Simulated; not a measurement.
# Electron bands of GaS

GaS (space group R3̄m, No. 166), with a = 3.579 Å and c = 23.857 Å. The plot shows bands calculated with the PBEsol functional (a plane-wave cutoff of 420 eV and 9 × 9 × 9 k-points). Dots are the computed points. Zero is the top of the valence band.

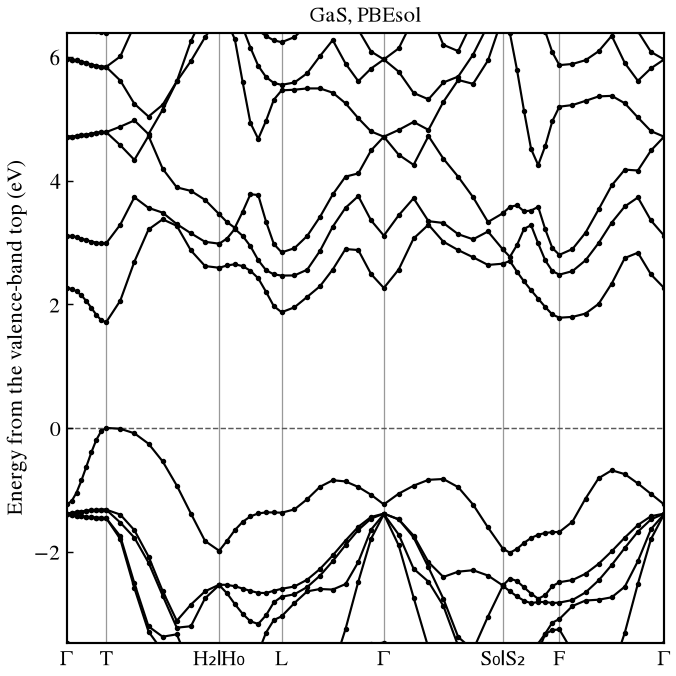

**Where on the path does the valence band peak?** At T.

**Where does the lowest empty state lie?** At T.

**Is the gap on this path direct, and how large is it?** Direct, 1.71 eV.

Gaps from PBEsol tend to fall short of measured ones, often by a third or more. The run says nothing on whether this crystal structure is the stable one.

What the underlying runs cost (PBEsol, GaS, 4 atoms, k-mesh 9×9×9, cutoff 420 eV), all on 2 threads of Arm Neoverse V2, shared host:

| run | dense mesh | wall time |
| --- | --- | --- |
| cell relaxation | – | 34 s |
| SCF, dense-mesh levels and bands, from a saved state | 15×15×15 | 29 s |
